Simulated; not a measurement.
# Levels of theory for the phonons of SnS2 (Berndtite-2T, P-3m1), part 2 of 2

Aim: how much do the phonons of SnS2 (Berndtite-2T, P-3m1) hang on the functional and the potentials, and what does each cost?

DFT PBEsol, scalar-relativistic, plane waves, PAW; PAW set soft_1 (the session's first sound run).

So far, highest optical mode at the zone centre (no LO-TO term) (cm⁻¹): step 4 (a first phonon run) 339; step 6 (k-mesh 12×12×6) 339.

The database entry behind the starting cell differs from later determinations by our own check (c about 0.5 % short), so it need not match the best structure at ambient conditions.

In doubt: the program warns that the response may not be converged on this k-mesh (steps 6, 8, 12), which bears on the force constants and all frequencies.

**8. Phonons at this level, k-mesh 12×12×6, task phonons by linear response (run 2)**

Phonons at this level's own cell.

File input.yaml:

```yaml
crystal:
  lattice:
    - [3.6316802394, 0.0, 0.0]
    - [-1.8158401197, 3.1451273457, 0.0]
    - [0.0, 0.0, 5.7022742993]
  atoms:
    - { symbol: Sn, position: [0.0, 0.0, 0.0] }
    - { symbol: S, position: [0.3333333333, 0.6666666667, 0.2572383257] }
    - { symbol: S, position: [0.6666666667, 0.3333333333, 0.7427616743] }
kpoints:
  mp_grid: { grid: [12, 12, 6] }
hamiltonian:
  xc: lda
  pseudopotentials: { kind: paw, paw: { folder: soft_1 }, xc_functional: pbe }
scf:
  occupations: { method: fixed }
output:
  eigenvalues: true
phonons:
  method: dfpt
  dielectric: true
  rigid_motions: translations
```

The run is started by

```console
dft run input.yaml --threads 4 --pin off --max-ram 16384MiB --backend cpu --events-out ev --progress --plain --runs-dir out
```

It took 52 s on 4 threads of Intel Xeon 6975P-C (Granite Rapids), shared host; peak memory 1.9 GiB.

The highest optical mode at the zone centre (no LO-TO term) is 336.1 cm⁻¹, -2.9 cm⁻¹ against the base run, at a volume -7.0 % from the base. Acoustic zeros apart, the lowest mode solved is real, 206 cm⁻¹.

The log warns of the k mesh: “the force constants stand on the 12×12×6 k-mesh, whose period is 11.36 times the interband length at k = (0.0000, 0.0000, 0.0000), direct gap 1.576 eV, under 14: take them and everything formed from them as unconverged”.

**9. Relaxation at the next level, k-mesh 12×12×6, level PBE, PAW; PAW set soft 1**

PBE is the common GGA; it tends to give cells a little large. The cell is relaxed at this level first, starting from the base cell; the level goes from PBEsol, PAW; PAW set soft_1 to PBE, PAW; PAW set soft_1.

This step: DFT PBE, scalar-relativistic, plane waves, PAW; PAW set soft_1.

File input.yaml:

```yaml
crystal:
  lattice:
    - [3.6511339377, 0.0, 0.0]
    - [-1.8255669688, 3.1619747427, 0.0]
    - [0.0, 0.0, 6.0675352681]
  atoms:
    - { symbol: Sn, position: [0.0, 0.0, 0.0] }
    - { symbol: S, position: [0.3333333333, 0.6666666667, 0.2429093971] }
    - { symbol: S, position: [0.6666666667, 0.3333333333, 0.7570906029] }
kpoints:
  mp_grid: { grid: [12, 12, 6] }
hamiltonian:
  xc: pbe
  pseudopotentials: { kind: paw, paw: { folder: soft_1 } }
scf:
  occupations: { method: fixed }
output:
  forces: true
  stress: true
  eigenvalues: true
relax:
  adjacent_minimum: "off"
  f_tol: 0.001
  max_steps: 60
  cell: { stress_tol: 0.01 }
```

Run time: 15 s. Hardware: 4 threads; peak memory 0.5 GiB.

Relaxation path:

| step | energy less that of the first step (eV) | largest force component (eV/Å) | pressure (GPa) | volume (Å³) |
| --- | --- | --- | --- | --- |
| 1 | 0.0000 | 0.1722 | 2.92 | 70.05 |
| 2 | -0.0180 | 0.1676 | -0.48 | 76.94 |
| 3 | -0.0356 | 0.0416 | -0.23 | 75.55 |
| 4 | -0.0393 | 0.0141 | 0.14 | 76.08 |
| 5 | -0.0416 | 0.0325 | 0.02 | 77.24 |
| 6 | -0.0439 | 0.0260 | 0.14 | 79.69 |
| 7 | -0.0441 | 0.0038 | 0.02 | 80.35 |
| 8 | -0.0441 | 0.0003 | 0.00 | 80.52 |
| 9* | -0.0460 | 0.0002 | 0.03 | 80.52 |
| 10 | -0.0463 | 0.0084 | 0.04 | 81.72 |
| 11 | -0.0464 | 0.0002 | 0.03 | 82.61 |
| 12 | -0.0464 | 0.0003 | 0.00 | 82.75 |
| 13 | -0.0464 | 0.0008 | 0.00 | 82.96 |
| 14 | -0.0463 | 0.0002 | 0.00 | 82.99 |
| 15* | -0.0465 | 0.0002 | 0.00 | 82.99 |

Relaxation steps marked * repeat the geometry before them on a plane-wave basis chosen anew for their cell, so energy and pressure can jump there.

The run keeps the 12 symmetry operations that it works with, so distortions that break them were not tested.

| cell as run | before | after | change |
| --- | --- | --- | --- |
| a (Å) | 3.651 | 3.703 | +1.4 % |
| b (Å) | 3.651 | 3.703 | +1.4 % |
| c (Å) | 6.068 | 6.990 | +15.2 % |
| volume (Å³/atom) | 23.35 | 27.66 | +18.5 % |

The atoms that moved most (Å, as changes of fractional coordinates times the final cell):

| atom | dx | dy | dz | length |
| --- | --- | --- | --- | --- |
| S3 | 0.000 | 0.000 | 0.220 | 0.220 |
| S2 | 0.000 | 0.000 | -0.220 | 0.220 |

Final coordinates:

```xyz
3
Lattice="3.7026 0.0000 0.0000 -1.8513 3.2065 0.0000 0.0000 0.0000 6.9899" Properties=species:S:1:pos:R:3 pbc="T T T"
Sn    0.0000    0.0000    0.0000
S     0.0000    2.1377    1.4782
S     1.8513    1.0688    5.5116
```

The volume is 27.66 Å³/atom, +18.5 % against the base level.

The cell grew by 18.5 % in volume. From the first step to the last the energy fell by 0.047 eV, across changes of basis, and the largest move was 0.22 Å (S3 and 1 other atom alike).

**10. Phonons at this level, k-mesh 12×12×6, task phonons by linear response (run 3)**

input.yaml, the sections that differ from step 9:

```yaml
crystal:
  lattice:
    - [3.7025668028, 0.0, 0.0]
    - [-1.8512834014, 3.2065169104, 0.0]
    - [0.0, 0.0, 6.9898604549]
  atoms:
    - { symbol: Sn, position: [0.0, 0.0, 0.0] }
    - { symbol: S, position: [0.3333333333, 0.6666666667, 0.2114796315] }
    - { symbol: S, position: [0.6666666667, 0.3333333333, 0.7885203685] }
output:
  eigenvalues: true
phonons:
  method: dfpt
  dielectric: true
  rigid_motions: translations
  raman: true
# kpoints, hamiltonian, scf: as in step 9
# relax: removed
```

Run time: 3.2 min. Hardware: 4 threads; peak memory 2.9 GiB; 12 min of CPU time.

Without the LO-TO term. Patterns of degenerate modes are one choice out of their space. Modes at Γ, with each element's share of the kinetic energy:

| mode | frequency (cm⁻¹) | symmetry | Sn % | S % |
| --- | --- | --- | --- | --- |
| 1 | 0.0 | acoustic | 65 | 35 |
| 2 | 0.0 | acoustic | 65 | 35 |
| 3 | 0.0 | acoustic | 65 | 35 |
| 4 | 187.8 | Eg | 0 | 100 |
| 5 | 187.8 | Eg | 0 | 100 |
| 6 | 193.8 | Eu | 35 | 65 |
| 7 | 193.8 | Eu | 35 | 65 |
| 8 | 294.8 | A1g | 0 | 100 |
| 9 | 334.4 | A2u | 35 | 65 |

The highest optical mode at the zone centre (no LO-TO term) is 334.4 cm⁻¹, -4.6 cm⁻¹ against the base run, at a volume +18.5 % from the base. Acoustic zeros apart, the lowest mode solved is real, 188 cm⁻¹.

**11. Relaxation at the next level, k-mesh 12×12×6, level PBE+D3(BJ), PAW; PAW set soft 1**

PBE is the common GGA; it tends to give cells a little large. A dispersion correction is added, which pulls weakly bound parts together and so changes the cell and the soft modes. The cell is relaxed at this level first, starting from the base cell; the level goes from PBEsol, PAW; PAW set soft_1 to PBE+D3(BJ), PAW; PAW set soft_1. More than one thing changes, so a shift can't be laid on one alone.

This step: DFT PBE+D3(BJ), scalar-relativistic, plane waves, PAW; PAW set soft_1.

File input.yaml:

```yaml
crystal:
  lattice:
    - [3.6511339377, 0.0, 0.0]
    - [-1.8255669688, 3.1619747427, 0.0]
    - [0.0, 0.0, 6.0675352681]
  atoms:
    - { symbol: Sn, position: [0.0, 0.0, 0.0] }
    - { symbol: S, position: [0.3333333333, 0.6666666667, 0.2429093971] }
    - { symbol: S, position: [0.6666666667, 0.3333333333, 0.7570906029] }
kpoints:
  mp_grid: { grid: [12, 12, 6] }
hamiltonian:
  xc: pbe
  dispersion: d3bj
  pseudopotentials: { kind: paw, paw: { folder: soft_1 } }
scf:
  occupations: { method: fixed }
output:
  forces: true
  stress: true
  eigenvalues: true
relax:
  adjacent_minimum: "off"
  f_tol: 0.001
  max_steps: 60
  cell: { stress_tol: 0.01 }
```

It took 6.1 s on 4 threads; peak memory 0.49 GiB.

Relaxation path:

| step | energy less that of the first step (eV) | largest force component (eV/Å) | pressure (GPa) | volume (Å³) |
| --- | --- | --- | --- | --- |
| 1 | 0.0000 | 0.1801 | 0.64 | 70.05 |
| 2 | -0.0049 | 0.2303 | -0.57 | 68.27 |
| 3 | -0.0117 | 0.0583 | -0.30 | 68.46 |
| 4 | -0.0130 | 0.0001 | -0.03 | 67.87 |
| 5 | -0.0131 | 0.0012 | 0.00 | 67.71 |
| 6 | -0.0131 | 0.0000 | 0.00 | 67.71 |
| 7* | -0.0129 | 0.0000 | 0.00 | 67.71 |

Relaxation steps marked * repeat the geometry before them on a plane-wave basis chosen anew for their cell, so energy and pressure can jump there.

The run keeps the 12 symmetry operations that it works with, so distortions that break them were not tested.

| conventional cell, symmetrised | before | after | change |
| --- | --- | --- | --- |
| a (Å) | 3.651 | 3.669 | +0.5 % |
| b (Å) | 3.651 | 3.669 | +0.5 % |
| c (Å) | 6.068 | 5.807 | -4.3 % |
| volume (Å³/atom) | 23.35 | 22.57 | -3.3 % |

The atoms that moved most (Å, as changes of fractional coordinates times the final cell):

| atom | dx | dy | dz | length |
| --- | --- | --- | --- | --- |
| S3 | 0.000 | 0.000 | -0.068 | 0.068 |
| S2 | 0.000 | 0.000 | 0.068 | 0.068 |

The relaxed structure:

```
Sn S
1.0
     3.66945    0.00000    0.00000
    -1.83472    3.17783    0.00000
     0.00000    0.00000    5.80688
Sn S
1 2
Direct
  0.00000 0.00000 0.00000
  0.33333 0.66667 0.25458
  0.66667 0.33333 0.74542
```

The volume is 22.57 Å³/atom, -3.3 % against the base level.

The cell shrank by 3.3 % in volume. From the first step to the last the energy fell by 0.013 eV, across changes of basis, and the largest move was 0.07 Å (S3 and 1 other atom alike).

**12. Phonons at this level, k-mesh 12×12×6, task phonons by linear response (run 4)**

input.yaml, the sections that differ from step 11:

```yaml
crystal:
  lattice:
    - [3.6694457027, 0.0, 0.0]
    - [-1.8347228513, 3.1778331963, 0.0]
    - [0.0, 0.0, 5.8068846673]
  atoms:
    - { symbol: Sn, position: [0.0, 0.0, 0.0] }
    - { symbol: S, position: [0.3333333333, 0.6666666667, 0.2545819102] }
    - { symbol: S, position: [0.6666666667, 0.3333333333, 0.7454180898] }
output:
  eigenvalues: true
phonons:
  method: dfpt
  dielectric: true
  rigid_motions: translations
  raman: true
# kpoints, hamiltonian, scf: as in step 11
# relax: removed
```

The job ended after 2.9 min (4 threads; peak memory 2.7 GiB; 11 min of CPU time).

The highest optical mode at the zone centre (no LO-TO term) is 333.3 cm⁻¹, -5.7 cm⁻¹ against the base run, at a volume -3.3 % from the base. Acoustic zeros apart, the lowest mode solved is real, 201 cm⁻¹.

The log warns of the k mesh: “the force constants stand on the 12×12×6 k-mesh, whose period is 12.15 times the interband length at k = (0.0000, 0.0000, 0.0000), direct gap 1.699 eV, under 14: take them and everything formed from them as unconverged”.

**13. Relaxation at the next level, k-mesh 6×6×4, level HSE06, PAW; PAW set soft 1**

A screened hybrid mixes in a quarter of short-range exact exchange, which tends to open gaps and stiffen bonds; exact exchange is dear, so it runs on a coarser k mesh. The cell is relaxed at this level first, starting from the base cell; the level goes from PBEsol, PAW; PAW set soft_1 to HSE06, PAW; PAW set soft_1, with a 6×6×4 k mesh.

This step: DFT HSE06, scalar-relativistic, plane waves, PAW; PAW set soft_1.

File input.yaml:

```yaml
crystal:
  lattice:
    - [3.6511339377, 0.0, 0.0]
    - [-1.8255669688, 3.1619747427, 0.0]
    - [0.0, 0.0, 6.0675352681]
  atoms:
    - { symbol: Sn, position: [0.0, 0.0, 0.0] }
    - { symbol: S, position: [0.3333333333, 0.6666666667, 0.2429093971] }
    - { symbol: S, position: [0.6666666667, 0.3333333333, 0.7570906029] }
kpoints:
  mp_grid: { grid: [6, 6, 4] }
hamiltonian:
  xc: hse06
  pseudopotentials: { kind: paw, paw: { folder: soft_1 } }
scf:
  occupations: { method: fixed }
output:
  forces: true
  stress: true
  eigenvalues: true
relax:
  adjacent_minimum: "off"
  f_tol: 0.001
  max_steps: 60
  cell: { stress_tol: 0.01 }
```

It took 2 min on 4 threads; peak memory 2 GiB; 7.4 min of CPU time.

The steps of the relaxation:

| step | energy less that of the first step (eV) | largest force component (eV/Å) | pressure (GPa) | volume (Å³) |
| --- | --- | --- | --- | --- |
| 1 | 0.0000 | 0.3147 | -0.24 | 70.05 |
| 2 | 0.0476 | 0.7242 | 1.26 | 75.57 |
| 3 | -0.0178 | 0.0069 | 0.14 | 72.20 |
| 4 | -0.0230 | 0.0552 | 0.26 | 73.71 |
| 5 | -0.0272 | 0.0409 | -0.24 | 76.14 |
| 6 | -0.0281 | 0.0144 | 0.11 | 77.21 |
| 7 | -0.0281 | 0.0057 | 0.04 | 77.67 |
| 8 | -0.0281 | 0.0002 | 0.00 | 77.88 |
| 9* | -0.0302 | 0.0001 | 0.03 | 77.88 |
| 10 | -0.0303 | 0.0051 | 0.02 | 78.79 |
| 11 | -0.0303 | 0.0119 | -0.04 | 79.03 |
| 12 | -0.0303 | 0.0000 | 0.00 | 79.19 |
| 13 | -0.0302 | 0.0009 | 0.00 | 79.52 |
| 14 | -0.0302 | 0.0001 | 0.00 | 79.56 |
| 15* | -0.0305 | 0.0002 | 0.00 | 79.56 |

Relaxation steps marked * repeat the geometry before them on a plane-wave basis chosen anew for their cell, so energy and pressure can jump there. Relaxation step 2 was tried and not accepted.

Forces are held to the 12 operations that the run works with; a distortion that breaks them can't arise in this run.

| cell as run | before | after | change |
| --- | --- | --- | --- |
| a (Å) | 3.651 | 3.662 | +0.3 % |
| b (Å) | 3.651 | 3.662 | +0.3 % |
| c (Å) | 6.068 | 6.850 | +12.9 % |
| volume (Å³/atom) | 23.35 | 26.52 | +13.6 % |

The atoms that moved most (Å, as changes of fractional coordinates times the final cell):

| atom | dx | dy | dz | length |
| --- | --- | --- | --- | --- |
| S2 | 0.000 | 0.000 | -0.215 | 0.215 |
| S3 | 0.000 | 0.000 | 0.215 | 0.215 |

The relaxed structure:

```xyz
3
Lattice="3.6621 0.0000 0.0000 -1.8310 3.1714 0.0000 0.0000 0.0000 6.8504" Properties=species:S:1:pos:R:3 pbc="T T T"
Sn    0.0000    0.0000    0.0000
S     0.0000    2.1143    1.4493
S     1.8310    1.0571    5.4011
```

A gap read on the k-mesh alone can miss the band edges.

The volume is 26.52 Å³/atom, +13.6 % against the base level.

**14. Phonons at this level, k-mesh 6×6×4, task phonons by finite displacements**

Phonons at this level's own cell. They come from finite displacements.

input.yaml, the sections that differ from step 13:

```yaml
crystal:
  lattice:
    - [3.6620729242, 0.0, 0.0]
    - [-1.8310364621, 3.1714481829, 0.0]
    - [0.0, 0.0, 6.8503659159]
  atoms:
    - { symbol: Sn, position: [0.0, 0.0, 0.0] }
    - { symbol: S, position: [0.3333333333, 0.6666666667, 0.2115625981] }
    - { symbol: S, position: [0.6666666667, 0.3333333333, 0.7884374019] }
output:
  eigenvalues: true
phonons:
  method: fd
  supercell: [1, 1, 1]
# kpoints, hamiltonian, scf: as in step 13
# relax: removed
```

It took 49 s on 4 threads; peak memory 2.5 GiB.

The highest optical mode at the zone centre (no LO-TO term) is 355.7 cm⁻¹, +16.7 cm⁻¹ against the base run, at a volume +13.6 % from the base. Acoustic zeros apart, the lowest mode solved is real, 199 cm⁻¹.

**15. Comparing the runs**

Times are for 4 threads of Intel Xeon 6975P-C (Granite Rapids), shared host. The series side by side:

| no. | level | highest optical mode at the zone centre (no LO-TO term) (cm⁻¹) | volume per atom (Å³) | lowest optical zone-centre mode (cm⁻¹) | time | memory (GiB) |
| --- | --- | --- | --- | --- | --- | --- |
| 1 | PBEsol, PAW; PAW set soft_1 | 339.0 | 23.35 | 200.1 | 2.9 min | 2.7 |
| 2 | LDA, PAW; PAW set soft_1 | 336.1 | 21.71 | 206.0 | 52 s | 1.9 |
| 3 | PBE, PAW; PAW set soft_1 | 334.4 | 27.66 | 187.8 | 3.2 min | 2.9 |
| 4 | PBE+D3(BJ), PAW; PAW set soft_1 | 333.3 | 22.57 | 201.4 | 2.9 min | 2.7 |
| 5 | HSE06, PAW; PAW set soft_1 | 355.7 | 26.52 | 199.4 | 49 s | 2.5 |

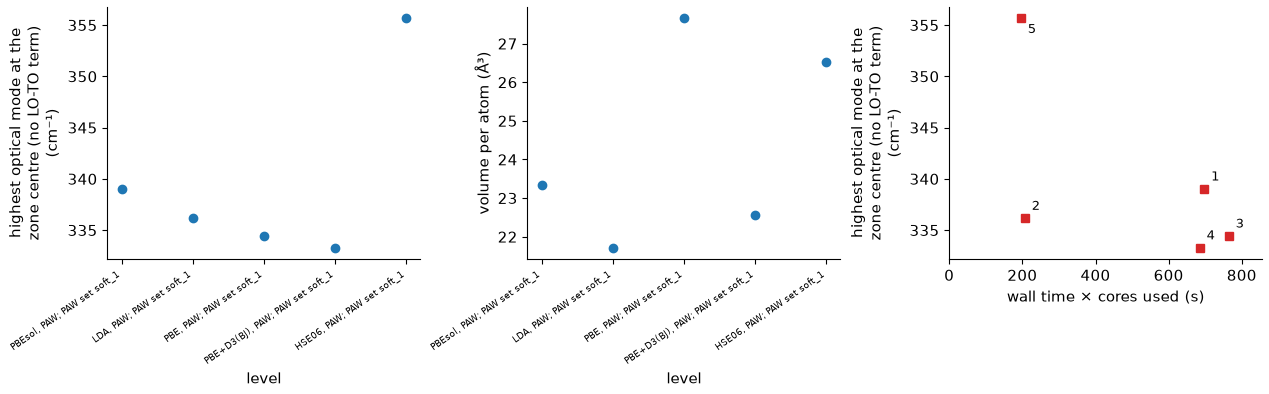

The series as plots; the last panel sets the first result against cost, with the runs numbered as in the table.

**16. The ladder**

All rungs together, with their cost.

Cost is the CPU time of the rung's last relaxation and its phonon run, which differ in method or in what they compute, so the costs are not like for like. Ladder, by row:

| level | volume (Å³/atom) | gap on mesh (eV) | highest optical mode at Γ (cm⁻¹) | lowest solved mode, acoustic zeros apart (cm⁻¹) | highest frequency (cm⁻¹) | zero-point energy (eV/cell) | mean ε∞ | core-minutes |
| --- | --- | --- | --- | --- | --- | --- | --- | --- |
| PBEsol, PAW; PAW set soft_1 | 23.35 | 1.436 | 339 | 200.1 | – | – | 7.477 | 11.4 |
| LDA, PAW; PAW set soft_1 | 21.71 | 1.048 | 336.1 | 206 | – | – | 8.903 | 3.7 |
| PBE, PAW; PAW set soft_1 | 27.66 | 1.537 | 334.4 | 187.8 | – | – | 5.869 | 13.3 |
| PBE+D3(BJ), PAW; PAW set soft_1 | 22.57 | 1.249 | 333.3 | 201.4 | – | – | 8.159 | 11.4 |
| HSE06, PAW; PAW set soft_1 | 26.52 | 2.496 | 355.7 | 199.4 | – | – | – | 10.4 |

**17. What came out**

| Property | Result |
| --- | --- |
| highest optical mode at the zone centre (no LO-TO term), PBEsol, PAW; PAW set soft_1 | 339 cm⁻¹ |
| highest optical mode at the zone centre (no LO-TO term), LDA, PAW; PAW set soft_1 | 336 cm⁻¹ |
| highest optical mode at the zone centre (no LO-TO term), PBE, PAW; PAW set soft_1 | 334 cm⁻¹ |
| highest optical mode at the zone centre (no LO-TO term), PBE+D3(BJ), PAW; PAW set soft_1 | 333 cm⁻¹ |
| highest optical mode at the zone centre (no LO-TO term), HSE06, PAW; PAW set soft_1 | 356 cm⁻¹ |

What this shows: Across the rungs the highest optical mode at the zone centre (no LO-TO term) spans 333 cm⁻¹ (PBE+D3(BJ), PAW; PAW set soft_1) to 356 cm⁻¹ (HSE06, PAW; PAW set soft_1), a spread of 6.6 % of the base value, while the cell spans 21.71 (LDA, PAW; PAW set soft_1) to 27.66 Å³/atom (PBE, PAW; PAW set soft_1). The phonon runs cost from 3 min (HSE06, PAW; PAW set soft_1) to 12 min (PBE, PAW; PAW set soft_1) of CPU time. The rungs differ in method, mesh or in what they compute (field response, Raman tensors), so these times are not like for like. The lowest optical mode at Γ spans 188 cm⁻¹ (PBE, PAW; PAW set soft_1) to 206 cm⁻¹ (LDA, PAW; PAW set soft_1). Each level has its own relaxed cell, and hybrids run on coarser k meshes. With the field response the log warns that the k mesh is coarse for the force constants too, so the frequencies may not be converged. Spin-orbit coupling is left out, which can matter for the heavy elements here. The PAW files were made for PBE and serve the other functionals too. In the phonons the program treats the change of the C6 weights of the dispersion term with coordination only in part. These are harmonic frequencies at zero temperature: anharmonic shifts, linewidths and thermal expansion are left out.

Calculation against experiment:

| quantity | measured | PBE, PAW; PAW set soft_1 | HSE06, PAW; PAW set soft_1 |
| --- | --- | --- | --- |
| Raman mode, Eg, bulk (cm⁻¹) | 205.5 | 188 (-8.6 %) | 199 (-3.0 %) |
| Raman mode, A1g, bulk (cm⁻¹) | 315 | 295 (-6.4 %) | 317 (+0.8 %) |

Measured values from arxiv:1807.02214 (2018).

Verdict: For the Raman mode, of the levels listed nearest comes HSE06, PAW; PAW set soft_1 (-3.0 %) and farthest PBE, PAW; PAW set soft_1 (-8.6 %). For the Raman mode, of the levels listed nearest comes HSE06, PAW; PAW set soft_1 (+0.8 %) and farthest PBE, PAW; PAW set soft_1 (-6.4 %). Zero-point motion and thermal expansion are not in the computed Raman mode.

[Logs are printed without paths, hosts, clocks, repeated set-up lines and the standing remarks that a program may print on its own settings, such as how far it seeks lower states.]

[Hosts, paths, dates, database ids (printed as entryN), source tags and the programs' standing remarks are cut or masked in the printed files.]
